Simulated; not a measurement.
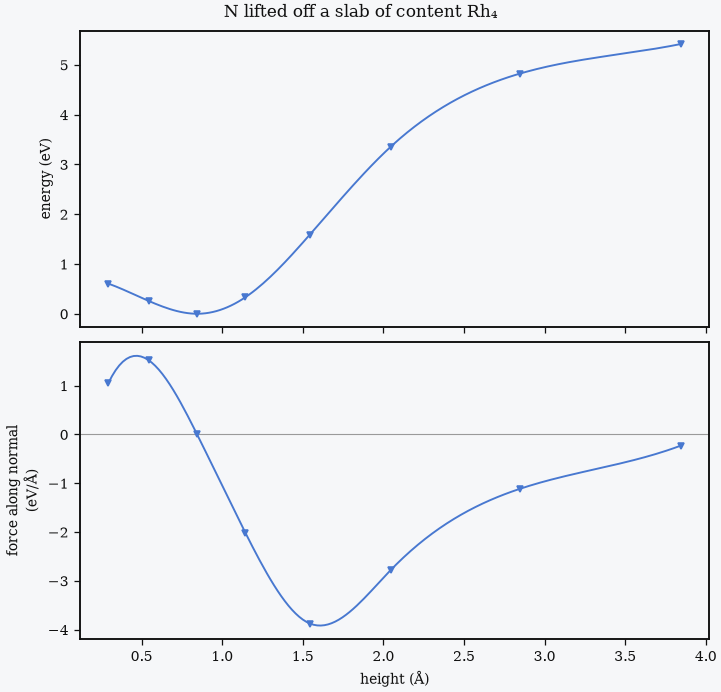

The figure shows the energy and force along normal against height for N lifted off a slab of content Rh₄.

The given structure:
```yaml
crystal:
  lattice:
    - [2.67290, 0.00000, 0.00000]
    - [0.00000, 2.67290, 0.00000]
    - [0.00000, 0.00000, 24.67000]
  atoms:
    - { symbol: Rh, position: [0.50000, 0.50000, 0.34455] }
    - { symbol: Rh, position: [0.00000, 0.00000, 0.42116] }
    - { symbol: Rh, position: [0.50000, 0.50000, 0.49797] }
    - { symbol: Rh, position: [0.00000, 0.00000, 0.57160] }
    - { symbol: N, position: [0.50000, 0.50000, 0.60582] }
```

How it was computed, with an electronic-structure code: energy and normal force of an adatom against its height over the highest atom of the given rigid slab, above the lowest point of a coarse grid of places, energies count from that point, plane waves with PAW datasets, Γ-centred k mesh. Level: PBEsol, no spin polarisation.

- wave cutoff: 420 eV
- k mesh: 11×11×1
- occupations: Gaussian
- smearing width: 0.1 eV
- boundary: dipole corrected
- adsorbate: N

Where is the energy lowest, and are there other minima?

The lowest computed point is at height 0.844 Å (0.000 eV), in a single well.

How does the force along normal vary with height?

It goes from 1.055 eV/Å at height 0.294 Å to −0.231 eV/Å at 3.844 Å, not monotonically, with a high of 1.519 eV/Å at 0.544 Å and a low of −3.877 eV/Å at 1.544 Å, and changes sign near 0.8 Å.

Caveats: no spin polarisation, a magnetic state may lie lower; without spin the lifted atom lies too high; xc potential rough in thin density.

The computed values:

| height (Å) | energy (eV) | force along normal (eV/Å) |
| --- | --- | --- |
| 0.294 | 0.605 | 1.055 |
| 0.544 | 0.257 | 1.519 |
| 0.844 | 0.000 | 0.000 |
| 1.144 | 0.333 | −2.019 |
| 1.544 | 1.592 | −3.877 |
| 2.044 | 3.352 | −2.784 |
| 2.844 | 4.822 | −1.118 |
| 3.844 | 5.418 | −0.231 |

Wall times with 5 atoms in the input: PBEsol single point (7 runs), 10 to 16 s each; PBEsol relaxation, 62 s. They ran on 2 threads of Arm Neoverse V1. Launch command: `dft run input.yaml --threads 2 --pin off --max-ram 5120MiB --backend cpu --events-out ev --progress --plain --runs-dir out`. This isn't a like-for-like benchmark. The hosts were shared, and the program was a development build.
